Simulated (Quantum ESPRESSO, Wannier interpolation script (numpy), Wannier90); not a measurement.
# Ni: Hall response under strain, part 2 of 2

How sensitive is the Hall response of Ni to the lattice?

Quantum ESPRESSO and Wannier90; PBE, plane waves, spinors with spin–orbit coupling; Wannier interpolation.

So far. Step 6 (Interpolation on dense meshes): On the meshes from coarse to fine the spin Hall component z:xy at 300 K reads 1261, 1288 and 1269 (hbar/e) S/cm. The last step changes it by about 1 %, so at the Fermi energy the sum has settled for this model. Step 7 (Self-consistent run, Quantum ESPRESSO): The run ends ferromagnetic, in the typed pattern.

## (8) Subspace and localisation

Level of this step: PBE plane-wave DFT on spinors with spin-orbit coupling, PseudoDojo norm-conserving fully relativistic potentials; Wannier functions (Wannier90).

Wannier90 is run for this member, with up to 200 localisation steps.

File w.win:

```
num_wann = 18
num_bands = 38
exclude_bands = 1-8
dis_win_max = 63.04
dis_froz_max = 22.98
dis_num_iter = 200
dis_conv_tol = 1e-7
dis_mix_ratio = 0.8
num_iter = 200
conv_tol = 1e-6
conv_window = 4
num_print_cycles = 50
guiding_centres = true
spinors = true
spn_formatted = true
write_u_matrices = true
begin projections
f=0.000000,0.000000,0.000000:s;p;d
end projections
begin unit_cell_cart
ang
 0.00000000 1.72596705 1.72596705
 1.72596705 0.00000000 1.72596705
 1.72596705 1.72596705 0.00000000
end unit_cell_cart
begin atoms_frac
Ni 0.00000000 0.00000000 0.00000000
end atoms_frac
mp_grid = 7 7 7
begin kpoints
 0.0000000000 0.0000000000 0.0000000000
 0.0000000000 0.0000000000 0.1428571429
 0.0000000000 0.0000000000 0.2857142857
 ... (the rest of the uniform mesh)
end kpoints
```

The run is started by

```bash
OMP_NUM_THREADS=1 mpirun -n 8 wannier90.x w > wannier90.out
```

What it wrote:

```text
[excerpt: banners, tables of k-points and intermediate centres left out]
                                    SYSTEM
                                    ------
                              Lattice Vectors (Ang)
                    a_1     0.000000   1.725967   1.725967
                    a_2     1.725967   0.000000   1.725967
                    a_3     1.725967   1.725967   0.000000
                   Unit Cell Volume:      10.28318  (Ang^3)
                        Reciprocal-Space Vectors (Ang^-1)
                    b_1    -1.820193   1.820193   1.820193
[...]
 All done: wannier90 exiting
```

This step gave:

```yaml
gauge_invariant_spread: 10.29 Å²
diagonal_spread: 4.06e-5 Å²
off_diagonal_spread: 6.512 Å²
total_spread: 16.80 Å²
```

Interpolated by postw90 (geninterp) along a path through the zone, the model misses the run's bands near the Fermi energy by 14 meV r.m.s. (103 meV at most).

## (9) Berry-phase sums

The same sums are made on Wannier90's model.

File berry.in:

```
seed = w
model = wannier90
reduce_mesh = true
fermi_energy = 19.97785
temperature = 300
threads = 8
electrons = 10
moments = 0.000 -0.000 0.754
meshes = 49 49 49  105 105 105  161 161 161
outer_window = 10.21 63.04
frozen_window = 10.21 22.98
broadening = 0.05
plane = -0.5 -0.5 -0.0  1 0 0  0 1 0
plane_points = 61
node_window = 0.2
node_mesh = 14
```

The run is started by

```bash
python berry.py berry.in
```

What it wrote:

```text
Wannier interpolation of Berry-phase quantities

 bands 38, functions 18, k-points 343 (7 7 7), neighbours 8
 states in the outer window: 22 to 36; frozen: 10 to 12
 subspace: Omega_I = 10.2861 A^2 [...]; least singular value of the projections 2.32e-01; [...]; share on the trial orbitals 0.9732
 total spread 16.7983 A^2
   n      centre (A)                     spread (A^2)
   1    0.0000    0.0000    0.0000     1.3536
   2    0.0000    0.0000    0.0000     1.3530
   3    0.0000    0.0000    0.0000     1.6770
   4    0.0000    0.0000    0.0000     1.6873
   5    0.0000    0.0000    0.0000     1.6770
   6    0.0000    0.0000    0.0000     1.6873
[...]
sums are averaged over 16 operations of the point group (8 with time reversal)
 Fermi level of the model for 10 electrons at 300 K: 19.9983 eV (+20 meV from the typed one)
 model ready after 7 s

 anomalous Hall conductivity at the Fermi level (S/cm)
   mesh            T = 0: yz          zx          xy    |  T: yz          zx          xy       seconds   points summed
   49   49   49          0.0         0.0      2390.1  |         0.0         0.0      2197.2       9.0    117649
  105  105  105          0.0         0.0      2210.2  |         0.0         0.0      2249.3       7.6     98784
  161  161  161          0.0         0.0      2338.0  |         0.0         0.0      2221.4      24.5    321048
 mesh 49 49 49: spin Hall z:xy x:yz y:zx    1280.8    2250.9    2093.8; orbital    1005.6    1130.6    1118.7; Nernst   0.000   0.000   1.320
 mesh 105 105 105: spin Hall z:xy x:yz y:zx    1303.7    2232.8    2063.9; orbital    1016.7    1134.7    1103.3; Nernst   0.000   0.000   1.774
 mesh 161 161 161: spin Hall z:xy x:yz y:zx    1292.1    2232.0    2064.9; orbital    1017.8    1132.9    1097.5; Nernst   0.000   0.000   1.504
 largest part removed by the averaging on the shifted mesh 49 49 49 (noise of model and mesh): ahc 34, shc 56, ohc 38

 at the Fermi level, T = 300 K: states below 10.000, density of states 1.545 /eV a cell
 anomalous Nernst conductivity yz zx xy (A/(m K)):     0.000     0.000     1.504
 plasma energies xx yy zz (eV):    6.998    6.998    6.974
 spin moment of the model (muB):    0.000    0.000    0.653
 orbital moment about the atoms (muB):   0.0000   0.0000   0.0516
 spin Hall conductivity ((hbar/e) S/cm); rows current, columns field
   x         0.0        0.0        0.0
             0.0        0.0     2232.0
             0.0    -2064.9        0.0
   y         0.0        0.0    -2232.0
             0.0        0.0        0.0
          2064.9        0.0        0.0
   z         0.0     1292.1        0.0
         -1292.1        0.0        0.0
             0.0        0.0        0.0
 orbital (atom-centred) Hall conductivity ((hbar/e) S/cm); rows current, columns field
   x         0.0        0.0        0.0
             0.0        0.0     1132.9
             0.0    -1097.5        0.0
   y         0.0        0.0    -1132.9
             0.0        0.0        0.0
          1097.5        0.0        0.0
   z         0.0     1017.8        0.0
         -1017.8        0.0        0.0
             0.0        0.0        0.0
[...]
curvature map on 61 x 61 points: largest |Omega| x y z (A^2)     3785.0     3785.0     2215.9

 touching points of neighbouring bands within 0.2 eV: 25 found (7 s; the search isn't exhaustive)
    k (fractional)              lower band  E-EF (eV)  Chern number
   0.1054   0.1054  -0.2631       11      -0.025 line or unresolved
   0.4687   0.4671  -0.0642        8       0.048 line or unresolved
  -0.1054  -0.1054   0.2631       11      -0.025 line or unresolved
   0.3584   0.3584   0.0000       11      -0.068       +1
  -0.3584  -0.3584   0.0000       11      -0.068       -1
  -0.3685  -0.3685  -0.2631       11      -0.025 line or unresolved
   0.3685   0.3685   0.2631       11      -0.025 line or unresolved
  -0.1054  -0.3685   0.0000       11      -0.025 line or unresolved
  -0.3685  -0.1054   0.0000       11      -0.025 line or unresolved
   0.0287   0.3519   0.3805       10      -0.157 line or unresolved
   0.3519   0.0287   0.3805       10      -0.157 line or unresolved
   0.3767   0.3767   0.0000       10      -0.032       -1
   0.4537  -0.0463   0.5000        8       0.032       -1
  -0.0463   0.4537   0.5000        8       0.032       -1
   0.1054   0.3685   0.0000       11      -0.025 line or unresolved
   0.3685   0.1054   0.0000       11      -0.025 line or unresolved
  -0.4689   0.4669  -0.0020        8       0.048 line or unresolved
   0.4669  -0.4689  -0.0020        8       0.048 line or unresolved
  -0.3767  -0.3767   0.0000       10      -0.032       +1
   0.0463  -0.4537   0.5000        8       0.032       +1
  -0.4537   0.0463   0.5000        8       0.032       +1
   0.3596  -0.0524   0.3072        9      -0.161 line or unresolved
  -0.0524   0.3596   0.3072        9      -0.161 line or unresolved
  -0.4677   0.4681   0.0005        8       0.048 line or unresolved
   0.4681  -0.4677   0.0005        8       0.048 line or unresolved

 done after 58 s
```

Run time: 58 s. Hardware: 8 threads; peak memory 0.4 GiB.

Counting electrons on the dense mesh moves the Fermi energy by +20 meV from the typed one; the mesh and smearing of the self-consistent run and the miss of the model all enter. All sums of the script use the moved value.

The model follows the run's bands within 1.5 eV of the Fermi energy to 14 meV r.m.s. and 103 meV at worst, inside the 50 and 400 meV that were set as limits.

On the meshes from coarse to fine the Hall conductivity along the spin axis at 300 K reads 2197, 2249 and 2221 S/cm. The last step changes it by about 1 %, so at the Fermi energy the sum has settled for this model.

On the meshes from coarse to fine the spin Hall component z:xy at 300 K reads 1281, 1304 and 1292 (hbar/e) S/cm. The last step changes it by under 1 %, so at the Fermi energy the sum has settled for this model.

## (10) The other members

The remaining members follow the same steps, on meshes that follow the cell. Their meshes and the values on the three meshes of the zone sum are listed; a run whose values don't stand shows the reason.

```csv
run,SCF mesh,Wannier mesh,finest sum,net moment (μB),"Hall value where the run is magnetic, else spin Hall, on the three meshes"
volume strain -0.030,10×10×10,7×7×7,154×154×154,0.72,"2182, 2268, 2191"
volume strain +0.030,10×10×10,7×7×7,154×154×154,0.73,"2151, 2231, 2144"
volume strain +0.060,10×10×10,7×7×7,154×154×154,0.73,"2147, 2221, 1896"
```

## (11) Trends

```csv
run,Hall conductivity along the spin axis (S/cm),spin Hall conductivity ((hbar/e) S/cm),"miss along the path near the Fermi energy, r.m.s. (eV)",core-minutes
unstrained,2138,1269,0.0128,20
volume strain -0.060,2221,1292,0.0141,19
volume strain -0.030,2191,1276,0.0132,20
volume strain +0.030,2144,1255,0.0121,20
volume strain +0.060,1896,1240,0.0111,19
```

The runs together. The anomalous Hall conductivity by shift of the Fermi energy, zero at the neutral filling:

```csv
shift of the Fermi energy (eV),unstrained (S/cm),volume strain -0.060 (S/cm),volume strain -0.030 (S/cm),volume strain +0.030 (S/cm),volume strain +0.060 (S/cm)
-1.5,-1394,-496,-1039,-1473,-1301
-1.0,-1735,-1662,-1689,-1728,-1688
-0.5,-439,-605,-437,-446,-455
0.0,2138,2221,2191,2144,1896
0.5,283,295,287,277,272
1.0,98,100,99.1,96.5,95.2
1.5,50.2,52.1,51.4,48.9,47.4
```

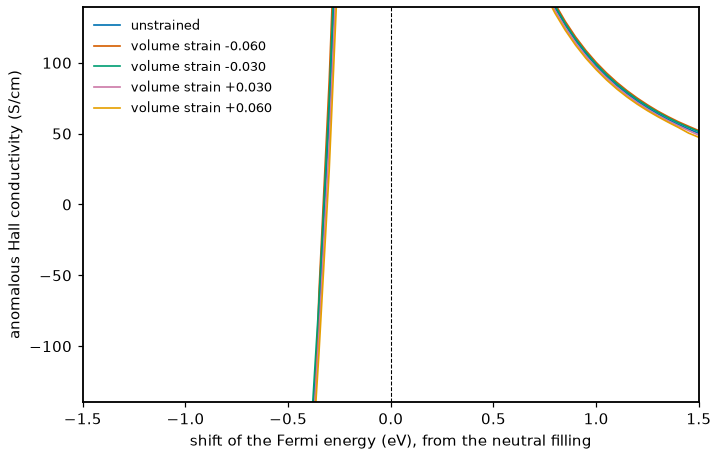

Anomalous Hall conductivity against shift of the Fermi energy.

## (12) Outcome

```
Hall conductivity along the spin axis, unstrained           : 2138 S/cm
Hall conductivity along the spin axis, volume strain -0.060 : 2221 S/cm
Hall conductivity along the spin axis, volume strain -0.030 : 2191 S/cm
Hall conductivity along the spin axis, volume strain +0.030 : 2144 S/cm
Hall conductivity along the spin axis, volume strain +0.060 : 1896 S/cm, in doubt
```

The Hall conductivity along the spin axis spans 1896 to 2221, but some of these values are in doubt, so no trend is shown. In doubt for volume strain +0.060: the Hall value (not converged in the mesh). The net moments of the self-consistent runs, an atom, are 0.72 μB (unstrained), 0.72 μB (volume strain -0.060), 0.72 μB (volume strain -0.030), 0.73 μB (volume strain +0.030) and 0.73 μB (volume strain +0.060). The last mesh step of the sums reaches 325 S/cm, and differences under that aren't resolved. The core-minutes count the non-self-consistent and interface steps too, which are shown for the first run alone, but not the run along the path. Only the intrinsic part is computed; wherever there are carriers, scattering adds side-jump and skew parts of either sign. The typed magnetic state was kept.

[Logs and program files are shortened in this print: banners, set-up blocks, solver, clock and traceback lines can be left out without a mark of their own.]

[Logs are printed without paths, hosts, clocks, repeated set-up lines and the standing remarks that a program may print on its own settings, such as how far it seeks lower states.]

[Hosts, paths, dates, database ids (printed as entryN), source tags and the programs' standing remarks are cut or masked in the printed files.]

[Where a cell is said to come from a database of computed structures, the database is the Materials Project.]

[Lattice constants of own cells that a recipe calls measured were typed without a cited source.]

[This study's Quantum ESPRESSO runs used version 7.5.]
